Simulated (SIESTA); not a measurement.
**Energy of IrB along an even scaling of the cell**

System: IrB (P-6m2, 2 atoms in the cell).
Method: Kohn-Sham DFT of a periodic cell, PBEsol, PseudoDojo 0.4 standard, converted to PSML, no spin polarisation (SIESTA 5.4.2).

The 7 runs differ only in the geometry, by an even scaling of the cell at fixed fractional positions. The structure derives from a Materials Project entry.

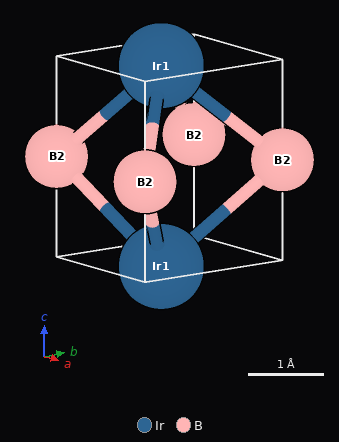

Figure 1. The structure of run 4 (ball-and-stick view of the cell of the calculation, seen slightly off an axis; atoms are numbered from 1 in the order of the input). An atom can appear more than once, as a periodic image.

### Input of run 4
```
SystemName                      BIr
SystemLabel                     BIr
NumberOfSpecies                 2
NumberOfAtoms                   2
%block ChemicalSpeciesLabel
  1  77 Ir
  2   5 B
%endblock ChemicalSpeciesLabel

LatticeConstant                 1.0 Ang
%block LatticeVectors
     3.0421080792     0.0000000000     0.0000000000
    -1.5210540396     2.6345428776     0.0000000000
     0.0000000000     0.0000000000     2.7029723100
%endblock LatticeVectors
AtomicCoordinatesFormat         Fractional
%block AtomicCoordinatesAndAtomicSpecies
     0.6666666667     0.3333333333     0.0000000000  1  Ir
     0.0000000000     0.0000000000     0.5000000000  2  B
%endblock AtomicCoordinatesAndAtomicSpecies

%block kgrid.MonkhorstPack
   10   0   0  0.0
    0  10   0  0.0
    0   0  10  0.0
%endblock kgrid.MonkhorstPack
XC.Functional                   GGA
XC.Authors                      PBEsol
PAO.BasisSize                   DZP
PAO.EnergyShift                 0.003 Ry
Mesh.Cutoff                     800 Ry
OccupationFunction              FD
ElectronicTemperature           0.05 eV
MaxSCFIterations                120
SCF.MustConverge                false
SCF.Mixer.Method                Pulay
SCF.Mixer.Weight                0.25
SCF.Mixer.History               8
SCF.DM.Tolerance                5.0e-05
SCF.H.Tolerance                 1.0e-03 eV
WriteForces                     true
Charge.Mulliken                 end
%block PAO.Basis
  Ir 5
  n=5 0 2
    2.799 0.000
  n=6 0 2
    6.762 0.000
  n=5 1 2
    3.326 0.000
  n=6 1 1
    6.762
  n=5 2 2
    5.613 0.000
%endblock PAO.Basis
```

Command:
```bash
siesta < BIr.fdf > BIr.out 2>&1
```

Run 3 differs from it as follows:
```diff
-     3.0421080792     0.0000000000     0.0000000000
-    -1.5210540396     2.6345428776     0.0000000000
-     0.0000000000     0.0000000000     2.7029723100
+     3.0216906313     0.0000000000     0.0000000000
+    -1.5108453156     2.6168608490     0.0000000000
+     0.0000000000     0.0000000000     2.6848310096
```

### Results, with one run withheld

| run | volume per atom (Å³) | free energy per atom, from the lowest run given (meV) | pressure (GPa) |
| --- | --- | --- | --- |
| 1 | 10.182 | 35.07 | 20.92 |
| 2 | 10.398 | 12.74 | 12.23 |
| 3 | 10.615 | ? | ? |
| 4 | 10.832 | 0.00 | −2.16 |
| 5 | 11.048 | 7.20 | −8.31 |
| 6 | 11.265 | 22.18 | −13.76 |
| 7 | 11.481 | 44.27 | −18.83 |

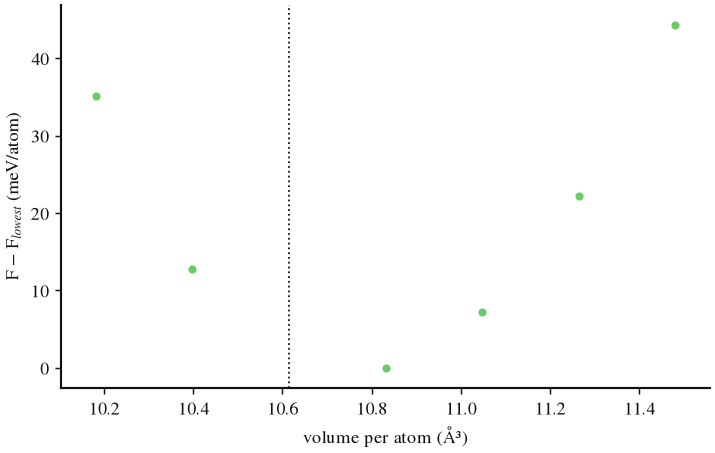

Figure 2. Free energy per atom of the runs given; the dotted line marks run 3.

Estimate the energy of run 3 from the others.

A cubic polynomial in V^(−2/3) (the Birch–Murnaghan form), fitted to the 6 runs given, misses them by at most 0.08 meV per atom. With x = V^(−2/3) − 0.20402 Å⁻², it reads F = 0.25611 − 1413.1 x + 5.9564e+05 x² + 9.5152e+05 x³ (meV per atom). At run 3 it gives 1.45 meV per atom, and the run itself gives 1.56. The slope of the fit gives a pressure −dF/dV of 4.60 GPa there, and the run prints 4.57 GPa. The fit has its minimum at 10.758 Å³ per atom, where V d²F/dV² gives 334 GPa. Cell shape and fractional positions are held, so this is the stiffness under even scaling; the relaxed bulk modulus wasn't computed.

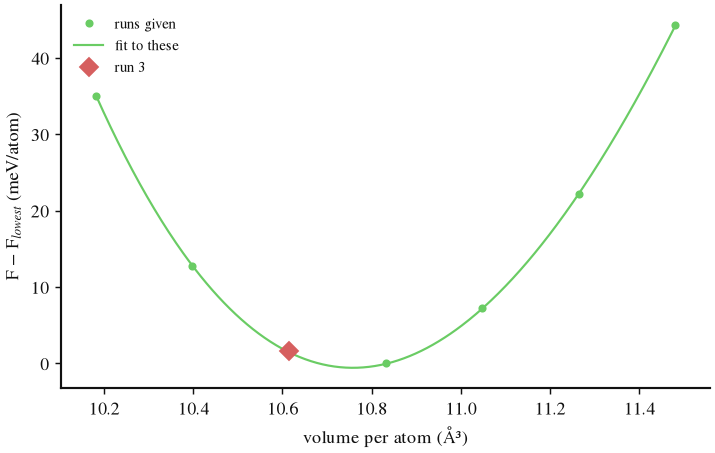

Figure 3. The fit and the withheld run.

### Some lines of the output (run 3)
```
[...]
outcell: Cell volume (Ang**3)        :     21.2299
stepf: Fermi-Dirac step function
siesta: Etot    =     -3202.332919
siesta: FreeEng =     -3202.337800
        iscf     Eharris(eV)        E_KS(eV)     FreeEng(eV)     dDmax    Ef(eV) dHmax(eV)
siesta: E_KS(eV) =            -3209.2835
siesta: E_KS - E_eggbox =     -3209.2835
siesta: Etot    =     -3209.283456
siesta: FreeEng =     -3209.293089
siesta:         Fermi =      -4.081251
siesta: Cell volume =         21.229882 Ang**3
    Orbital volume contribution        =           1.764134 eV
```

Notes on the run: xc_check: WARNING: Pseudopotential generated with GGA PBE functional. Points of doubt noted for this run: mulliken charges of long orbitals; valence orbitals made in semicore potential. Spin–orbit coupling is left out, which matters for Ir. With a small basis of atomic orbitals these values can differ much from converged plane-wave results.

Time and hardware: 7 timed runs behind this (PBEsol single point; inputs of 2 atoms) took 49 to 65 s of wall time each (median 55 s), on one thread of Intel Xeon 6975P-C (Granite Rapids). Launch command of the longest: `siesta BIr.fdf > BIr.out 2>&1`. The hosts were shared, so the times are rough.
